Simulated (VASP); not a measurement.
# A VASP study of VN (Uakitite) (PBE + D3(BJ) + U): structure first, properties next, part 2 of 10

Wanted: the relaxed cell of VN (Uakitite) and its properties. Left out of this account: 1 further run (relaxation: it shows nothing beyond the runs told). The start is a cell from a database of measured crystal structures.

VASP 6.6.1, plane waves and PAW; the level of theory is named at each step.

So far. Step 2 (Magnetic order: ferromagnetic): The run ends ferromagnetic with a largest moment of 1.84 μB, and the mesh shows no gap.

**3. Magnetic order: antiferromagnetic, q = (0, 0, 1/2)**

This step: PBE with D3(BJ), DFT+U (V d 4 eV), spin-polarised from an antiferromagnetic start; plane waves and PAW (V_sv, N) (VASP 6.6.1).

System of this step: VN (Uakitite). It takes space group Fm-3m (No. 225, cubic). Conventional cell: a = 4.128 Å, b = 4.128 Å, c = 4.128 Å, α = 90.00°, β = 90.00°, γ = 90.00°. Nearest to V lie 6 N at 2.06 Å. Nearest to N lie 6 V at 2.06 Å. Farther neighbours and most contacts between anions are not listed.

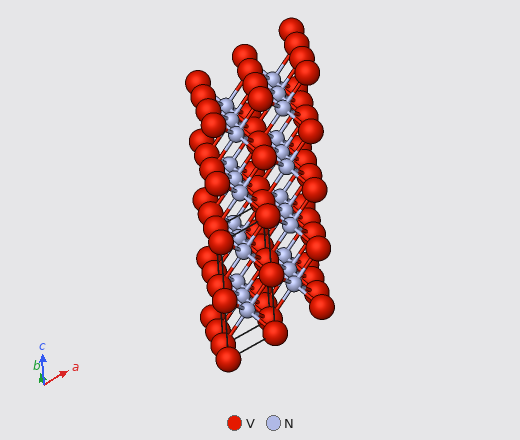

The cell of this step (vanadium red, nitrogen light blue). Bonds to atoms that aren't drawn are left out. 2×3×2 cells are drawn. Some periodic images of atoms are drawn too.

Next, a pattern with opposite moments, which needs a doubled cell; q is given in the reciprocal vectors of the primitive cell.

The input, INCAR:

```
SYSTEM = VN
PREC = Accurate
ENCUT = 520
EDIFF = 1E-06
NELM = 100
ISMEAR = 0
SIGMA = 0.05
LREAL = .FALSE.
ALGO = Normal
GGA = PE
IVDW = 12
NBANDS = 26
ISPIN = 2
MAGMOM = 2 -2 0 0
LDAU = .TRUE.
LDAUTYPE = 2
LDAUL = 2 -1
LDAUU = 4 0
LDAUJ = 0 0
LDAUPRINT = 1
LASPH = .TRUE.
LMAXMIX = 4
LORBIT = 11
LWAVE = .FALSE.
LCHARG = .FALSE.
KPAR = 4
ISIF = 2
```

The input, POSCAR:

```
VN
1.0
    0.0000000000      2.0640000000      2.0640000000
    2.0640000000      0.0000000000      2.0640000000
    4.1280000000      4.1280000000      0.0000000000
V N
2 2
Direct
    0.0000000000      0.0000000000      0.0000000000
    0.0000000000      0.0000000000      0.5000000000
    0.5000000000      0.5000000000      0.2500000000
    0.5000000000      0.5000000000      0.7500000000
```

The input, KPOINTS:

```
Automatic mesh
0
Gamma
9 9 9
0 0 0
```

PAW data sets: V_sv and N (PBE family, release 64).

Command:

```
$ mpirun -np 4 vasp_std
```

Log:

```text
[banner, memory and clock lines left out]
running    4 mpi-ranks, on    1 nodes
 distrk:  each k-point on    1 cores,    4 groups
 distr:  one band on    1 cores,    1 groups

 POSCAR found type information on POSCAR V N
 POSCAR found :  2 types and       4 ions
 LDA part: xc-table for (Slater+PW92), standard interpolation
 POSCAR, INCAR and KPOINTS ok, starting setup
 FFT: planning ... GRIDC
 FFT: planning ... GRID_SOFT
 FFT: planning ... GRID
 WAVECAR not read
 entering main loop
       N       E                     dE             d eps       ncg     rms          rms(c)
DAV:   1     0.440776370999E+03    0.44078E+03   -0.20095E+04  8864   0.160E+03
DAV:   2    -0.836581842197E+01   -0.44914E+03   -0.43288E+03  9000   0.500E+02
DAV:   3    -0.404650546179E+02   -0.32099E+02   -0.31398E+02 10020   0.134E+02
DAV:   4    -0.412570069460E+02   -0.79195E+00   -0.78816E+00 10206   0.201E+01
DAV:   5    -0.412657065555E+02   -0.86996E-02   -0.86919E-02 10314   0.219E+00    0.415E+01
DAV:   6    -0.317497580253E+02    0.95159E+01   -0.70859E+01 10854   0.733E+01    0.152E+01
DAV:   7    -0.312270262883E+02    0.52273E+00   -0.15603E+01  9502   0.374E+01    0.136E+01
DAV:   8    -0.312989469629E+02   -0.71921E-01   -0.17853E+00  9462   0.870E+00    0.558E+00
DAV:   9    -0.315773972003E+02   -0.27845E+00   -0.21663E+00 10096   0.590E+00    0.221E+00
DAV:  10    -0.316826158787E+02   -0.10522E+00   -0.16738E-01 10008   0.375E+00    0.132E+00
DAV:  11    -0.317364448815E+02   -0.53829E-01   -0.71692E-02  9328   0.160E+00    0.742E-01
DAV:  12    -0.317486378335E+02   -0.12193E-01   -0.27042E-02 10454   0.974E-01    0.305E-01
DAV:  13    -0.317513403881E+02   -0.27026E-02   -0.31512E-03  9950   0.414E-01    0.242E-01
DAV:  14    -0.317520699586E+02   -0.72957E-03   -0.24350E-03  9524   0.250E-01    0.991E-02
DAV:  15    -0.317522267986E+02   -0.15684E-03   -0.41851E-04  9650   0.204E-01    0.642E-02
DAV:  16    -0.317522406827E+02   -0.13884E-04   -0.45947E-05 10406   0.611E-02    0.224E-02
DAV:  17    -0.317522424820E+02   -0.17993E-05   -0.51930E-05  9160   0.481E-02    0.128E-02
DAV:  18    -0.317522461197E+02   -0.36377E-05   -0.56001E-06  7558   0.179E-02    0.447E-03
DAV:  19    -0.317522463387E+02   -0.21908E-06   -0.25887E-06  5814   0.111E-02
   1 F= -.33579453E+02 E0= -.33579453E+02  d E =-.126486E-12  mag=    -0.0000
```

Wall time 84 s (4 MPI ranks of AMD EPYC 7R43, shared host); peak memory 0.98 GiB.

OUTCAR, selected parts (step 3):

```text
  LATTYP: Found a trigonal (rhomboedric) cell.
 ALAT       =     5.0557468291
 COS(alpha) =     0.8333333333

 Subroutine GETGRP returns: Found 12 space group operations
 (whereof 12 operations were pure point group operations)

The static configuration has the point symmetry D_3d.

 Found     85 irreducible k-points:

   k-points           NKPTS =     85   k-points in BZ     NKDIM =     85   number of bands    NBANDS=     26

   dimension x,y,z NGX =    24 NGY =   24 NGZ =   48
   dimension x,y,z NGXF=    48 NGYF=   48 NGZF=   96

   ENCUT  =  520.0 eV  38.22 Ry    6.18 a.u.   5.43  5.43 10.85*2*pi/ulx,y,z

   NELECT =      36.0000    total number of electrons

atom =   1  type =  1  l = 2

 onsite density matrix

spin component  1

  0.6231  0.2326 -0.0375  0.2326  0.0000
  0.2326  0.6231 -0.0188 -0.2326  0.0325
 -0.0375 -0.0188  0.2717 -0.0188  0.0000
  0.2326 -0.2326 -0.0188  0.6231 -0.0325
  0.0000  0.0325  0.0000 -0.0325  0.2717

spin component  2

  0.0806 -0.0014  0.0060 -0.0014 -0.0000
 -0.0014  0.0806  0.0030  0.0014 -0.0052
  0.0060  0.0030  0.2215  0.0030  0.0000
 -0.0014  0.0014  0.0030  0.0806  0.0052
 -0.0000 -0.0052  0.0000  0.0052  0.2215

 occupancies and eigenvectors

  o =  0.0788  v =  0.0000  0.0000  0.0000  0.0000  0.0000 -0.8063 -0.5084  0.0506 -0.2979 -0.0076      0.0000  0.0000  0.0000  0.0000  0.0000  0.0000  0.0000  0.0000  0.0000  0.0000
  o =  0.0788  v =  0.0000  0.0000  0.0000  0.0000  0.0000 -0.1215  0.6375  0.0076 -0.7591  0.0506      0.0000  0.0000  0.0000  0.0000  0.0000  0.0000  0.0000  0.0000  0.0000  0.0000
  o =  0.0834  v =  0.0000  0.0000  0.0000  0.0000  0.0000  0.5774 -0.5774  0.0000 -0.5774  0.0000      0.0000  0.0000  0.0000  0.0000  0.0000  0.0000  0.0000  0.0000  0.0000  0.0000
  o =  0.1578  v = -0.5774  0.5774 -0.0000  0.5774 -0.0000  0.0000  0.0000  0.0000  0.0000  0.0000      0.0000  0.0000  0.0000  0.0000  0.0000  0.0000  0.0000  0.0000  0.0000  0.0000
  o =  0.2219  v =  0.0000  0.0000  0.0000  0.0000  0.0000 -0.0418 -0.0215 -0.9985 -0.0203  0.0169      0.0000  0.0000  0.0000  0.0000  0.0000  0.0000  0.0000  0.0000  0.0000  0.0000
  o =  0.2219  v =  0.0000  0.0000  0.0000  0.0000  0.0000  0.0007 -0.0358  0.0169  0.0366  0.9985      0.0000  0.0000  0.0000  0.0000  0.0000  0.0000  0.0000  0.0000  0.0000  0.0000
  o =  0.2681  v = -0.0637 -0.0319 -0.9970 -0.0317  0.0018  0.0000  0.0000  0.0000  0.0000  0.0000      0.0000  0.0000  0.0000  0.0000  0.0000  0.0000  0.0000  0.0000  0.0000  0.0000
  o =  0.2681  v =  0.0001 -0.0551  0.0018  0.0552  0.9970  0.0000  0.0000  0.0000  0.0000  0.0000      0.0000  0.0000  0.0000  0.0000  0.0000  0.0000  0.0000  0.0000  0.0000  0.0000
  o =  0.8593  v = -0.8135 -0.4327  0.0779 -0.3807 -0.0029  0.0000  0.0000  0.0000  0.0000  0.0000      0.0000  0.0000  0.0000  0.0000  0.0000  0.0000  0.0000  0.0000  0.0000  0.0000
  o =  0.8593  v =  0.0300 -0.6895 -0.0029  0.7195 -0.0779  0.0000  0.0000  0.0000  0.0000  0.0000      0.0000  0.0000  0.0000  0.0000  0.0000  0.0000  0.0000  0.0000  0.0000  0.0000

atom =   2  type =  1  l = 2

 onsite density matrix

spin component  1

spin component  2

  0.6231  0.2326 -0.0375  0.2326  0.0000
  0.2326  0.6231 -0.0188 -0.2326  0.0325
 -0.0375 -0.0188  0.2717 -0.0188 -0.0000
  0.2326 -0.2326 -0.0188  0.6231 -0.0325
  0.0000  0.0325 -0.0000 -0.0325  0.2717

 occupancies and eigenvectors

  o =  0.0788  v = -0.7670 -0.6232  0.0482 -0.1438 -0.0174  0.0000  0.0000  0.0000  0.0000  0.0000      0.0000  0.0000  0.0000  0.0000  0.0000  0.0000  0.0000  0.0000  0.0000  0.0000
  o =  0.0788  v = -0.2768  0.5259  0.0174 -0.8026  0.0482  0.0000  0.0000  0.0000  0.0000  0.0000      0.0000  0.0000  0.0000  0.0000  0.0000  0.0000  0.0000  0.0000  0.0000  0.0000
  o =  0.0834  v = -0.5774  0.5774 -0.0000  0.5774  0.0000  0.0000  0.0000  0.0000  0.0000  0.0000      0.0000  0.0000  0.0000  0.0000  0.0000  0.0000  0.0000  0.0000  0.0000  0.0000
  o =  0.1578  v =  0.0000  0.0000  0.0000  0.0000  0.0000 -0.5774  0.5774  0.0000  0.5774 -0.0000      0.0000  0.0000  0.0000  0.0000  0.0000  0.0000  0.0000  0.0000  0.0000  0.0000
  o =  0.2219  v =  0.0418  0.0209  0.9987  0.0209  0.0000  0.0000  0.0000  0.0000  0.0000  0.0000      0.0000  0.0000  0.0000  0.0000  0.0000  0.0000  0.0000  0.0000  0.0000  0.0000
  o =  0.2219  v =  0.0000 -0.0362 -0.0000  0.0362  0.9987  0.0000  0.0000  0.0000  0.0000  0.0000      0.0000  0.0000  0.0000  0.0000  0.0000  0.0000  0.0000  0.0000  0.0000  0.0000
  o =  0.2681  v =  0.0000  0.0000  0.0000  0.0000  0.0000  0.0637  0.0310  0.9968  0.0326  0.0147      0.0000  0.0000  0.0000  0.0000  0.0000  0.0000  0.0000  0.0000  0.0000  0.0000
  o =  0.2681  v =  0.0000  0.0000  0.0000  0.0000  0.0000 -0.0009 -0.0556 -0.0147  0.0547  0.9968      0.0000  0.0000  0.0000  0.0000  0.0000  0.0000  0.0000  0.0000  0.0000  0.0000
  o =  0.8593  v =  0.0000  0.0000  0.0000  0.0000  0.0000 -0.0819  0.6604  0.0078 -0.7423  0.0776      0.0000  0.0000  0.0000  0.0000  0.0000  0.0000  0.0000  0.0000  0.0000  0.0000
  o =  0.8593  v =  0.0000  0.0000  0.0000  0.0000  0.0000 -0.8099 -0.4759  0.0776 -0.3340 -0.0078      0.0000  0.0000  0.0000  0.0000  0.0000  0.0000  0.0000  0.0000  0.0000  0.0000

 E-fermi :  11.2745

 spin component 1
 k-point     1 :       0.0000    0.0000    0.0000
  band No.  band energies     occupation
    ...
     14       9.0810      1.00000
     15       9.0813      1.00000
     16      10.0877      1.00000
     17      10.0877      1.00000
     18      10.0920      1.00000
     19      11.5095      0.00000
     20      12.5364      0.00000
     21      12.5366      0.00000
     22      14.5398      0.00000
     23      14.5399      0.00000
    ...

 k-point     2 :       0.1111    0.0000    0.0000
  band No.  band energies     occupation
    ...
     14       8.2507      1.00000
     15       8.6455      1.00000
     16       9.2232      1.00000
     17       9.9157      1.00000
     18      10.0364      1.00000
     19      11.8216      0.00000
     20      13.3957      0.00000
     21      13.5065      0.00000
     22      14.1323      0.00000
     23      14.6714      0.00000
    ...

 k-point     3 :       0.2222    0.0000    0.0000
  band No.  band energies     occupation
    ...
     14       7.1697      1.00000
     15       7.6411      1.00000
     16       8.0192      1.00000
     17       9.8812      1.00000
     18      10.1271      1.00000
     19      12.3473      0.00000
     20      13.4670      0.00000
     21      14.5268      0.00000
     22      14.7688      0.00000
     23      15.1721      0.00000
    ...

 k-point     4 :       0.3333    0.0000    0.0000
  band No.  band energies     occupation
    ...
     14       6.7987      1.00000
     15       7.1538      1.00000
     16       7.8999      1.00000
     17       9.4515      1.00000
     18      10.4856      1.00000
     19      12.7482      0.00000
     20      13.3936      0.00000
     21      14.4395      0.00000
     22      15.0814      0.00000
     23      15.6636      0.00000
    ...

 Edisp (eV)   -1.82721

  Total       5.83586     5.83586     5.83586    -0.38247     0.38247     0.38247
  in kB     265.84354   265.84354   265.84354   -17.42272    17.42272    17.42272
  external pressure =      265.84 kB  Pullay stress =        0.00 kB

  energy-cutoff  :      520.00
  volume of cell :       35.17
      direct lattice vectors                 reciprocal lattice vectors
     0.000000000  2.064000000  2.064000000    -0.242248062  0.242248062  0.242248062
     2.064000000  0.000000000  2.064000000     0.242248062 -0.242248062  0.242248062
     4.128000000  4.128000000  0.000000000     0.121124031  0.121124031 -0.121124031

 POSITION                                       TOTAL-FORCE (eV/Angst)
 -----------------------------------------------------------------------------------
      0.00000      0.00000      0.00000        -0.000000     -0.000000      0.000000
      2.06400      2.06400      0.00000        -0.000000     -0.000000      0.000000
      2.06400      2.06400      2.06400         0.000000      0.000000      0.000000
      4.12800      4.12800      2.06400        -0.000000     -0.000000     -0.000000
 -----------------------------------------------------------------------------------
    total drift:                                0.000000     -0.000000     -0.000000

  FREE ENERGIE OF THE ION-ELECTRON SYSTEM (eV)
  ---------------------------------------------------
  free  energy   TOTEN  =       -33.5794532692 eV

  energy  without entropy=      -33.5794532692  energy(sigma->0) =      -33.57945327

 total charge
# of ion       s       p       d       tot
------------------------------------------
    1        2.252   6.297   3.064  11.613
    2        2.252   6.297   3.064  11.613
    3        1.241   2.584   0.000   3.825
    4        1.241   2.584   0.000   3.825
--------------------------------------------------
tot          6.986  17.761   6.128  30.875

 magnetization (x)
# of ion       s       p       d       tot
------------------------------------------
    1        0.015   0.021   1.722   1.759
    2       -0.015  -0.021  -1.722  -1.759
    3        0.000   0.000   0.000   0.000
    4        0.000   0.000   0.000   0.000
--------------------------------------------------
tot          0.000   0.000   0.000   0.000

[... 6 further parts left out ...]
```

The gap is read on the k-mesh alone, so it is an upper bound where the band edges lie off the mesh. At this level the cell is under a pressure of 26.6 GPa, so at these settings it is away from equilibrium.

Numbers from this step:

* electrons: 36
* bands: 26
* irreducible k-points: 85
* symmetry operations: 12
* free energy (TOTEN): -33.58 eV
* Fermi energy: 11.27 eV
* pressure: 26.58 GPa
* metallic: no
* valence top at k: -0.2222, 0.2222, 0
* conduction bottom at k: 0, 0, 0
* least direct gap at k: 0, 0, 0
* gap on the k-mesh: 0.4663 eV
* least direct gap on the k-mesh: 1.417 eV

Spin moment in the PAW sphere by atom:

| atom | spin moment in the PAW sphere (μB) |
| --- | --- |
| V1 | 1.76 |
| V2 | -1.76 |
| N3 | 0.00 |
| N4 | 0.00 |

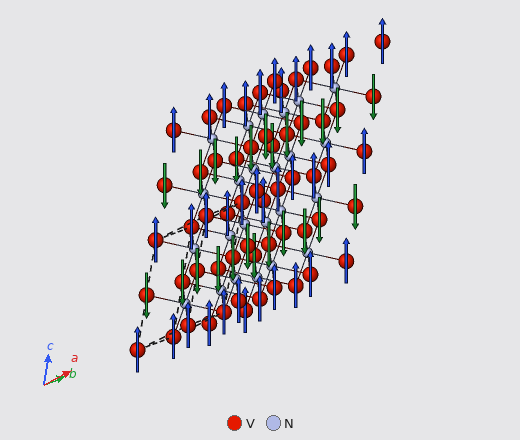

Spin moment in the PAW sphere as arrows, the longest 1.76 μB. Up and down stand for the sign. Arrows give size and sign along the axis of quantisation, drawn up and down the page. The two directions have two colours. Bonds to atoms that aren't drawn are left out. 2×3×2 cells are drawn. Some periodic images of atoms are drawn too.

The energy lies -245.0 meV an atom from the first pattern. The run ends antiferromagnetic with a largest moment of 1.76 μB, and the mesh shows a gap of 0.47 eV.

(Continued in part 3 of 10.)

[Lines on the potential files, build, host, timing and source positions are cut from VASP's logs without a mark.]

[Logs are printed without paths, hosts, clocks, repeated set-up lines and the standing remarks that a program may print on its own settings, such as how far it seeks lower states.]

[Hosts, paths, dates, database ids (printed as entryN), source tags and the programs' standing remarks are cut or masked in the printed files.]

[A measured line is paired with the nearest computed mode of its activity, which favours agreement.]

[In band tables of VASP the shares of atoms and orbitals are scaled to a sum of 1 inside the atoms' spheres.]
